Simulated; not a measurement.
System: Ga lifted off a slab of content Sr₄.

The given structure:
```xyz
5
Lattice="4.6699 0.0000 0.0000 0.0000 4.6699 0.0000 0.0000 0.0000 26.0049" Properties=species:S:1:pos:R:3 pbc="T T T"
Sr    2.3350    2.3350    8.5000
Sr    0.0000    0.0000   10.8354
Sr    2.3350    2.3350   13.0732
Sr    0.0000    0.0000   15.5117
Ga    2.3350    2.3350   16.0937
```

How it was computed, with an electronic-structure code: energy and normal force of an adatom against its height over the highest atom of the given rigid slab, above the lowest point of a coarse grid of places, energies count from that point, plane waves with PAW datasets, Γ-centred k mesh. Level: PBEsol, no spin polarisation.

wave cutoff 420 eV; k mesh 6×6×1; occupations Gaussian; smearing width 0.1 eV; boundary dipole corrected; adsorbate Ga.

What does the calculation give for the energy against height? The height takes the values 0.032, 0.282, 0.582, 0.882, 1.282, 1.782, 2.582, 3.582 Å.

The energy is 0.588 eV at height 0.032 Å and 1.803 eV at 3.582 Å; the lowest computed point is at height 0.582 Å (0.000 eV).

| height (Å) | energy (eV) |
| --- | --- |
| 0.032 | 0.588 |
| 0.282 | 0.126 |
| 0.582 | 0.000 |
| 0.882 | 0.068 |
| 1.282 | 0.277 |
| 1.782 | 0.654 |
| 2.582 | 1.253 |
| 3.582 | 1.803 |

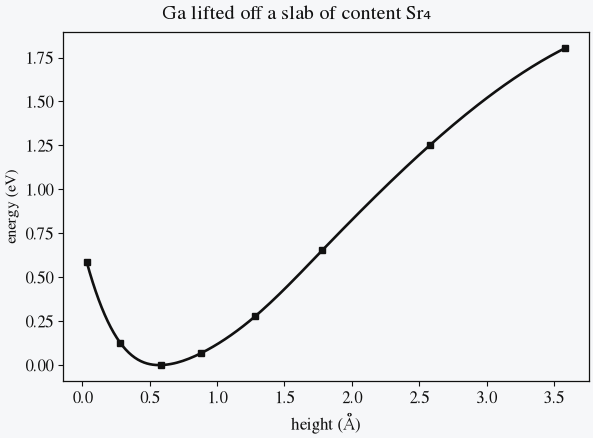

Note: the vacuum may be too thin; without spin the lifted atom lies too high.

Wall-clock times with 5 atoms in the input: PBEsol single point (7 runs), 16 to 19 s each; PBEsol relaxation, 64 s. They ran on one thread (processor not recorded). The times give a sense of scale, and aren't a controlled comparison. The program was a development build.
